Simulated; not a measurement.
# Quasi-harmonic free energies of W

Tungsten (W), cubic, space group Im3̄m (No. 229). Phonons at six volumes (PBEsol) give the vibrational free energy that is added to the static energy. Triangles mark the minima; the curves are shifted so that they don't overlap.

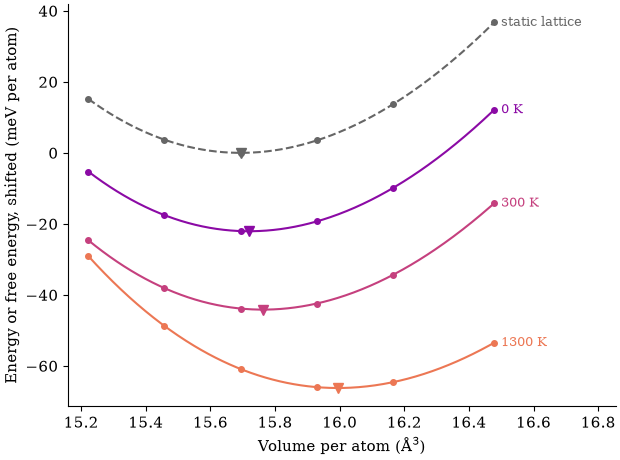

Zero-point vibrations alone move the best volume from 15.69 to 15.72 Å³ per atom, by 0.16 %. At 1300 K the minimum lies at 15.99 Å³, 1.7 % above that at 0 K. Where phonons soften on expansion, a larger volume gains entropy, and with temperature that outweighs the elastic cost.

Unless a measurement is named, the values are calculated.

Cost of the run (DFPT phonons, PBEsol, W, 1 atom, k-mesh 20×20×20, cutoff 420 eV, q-mesh 4×4×4): 72 s of wall time on 8 threads of Arm Neoverse V1, shared host.
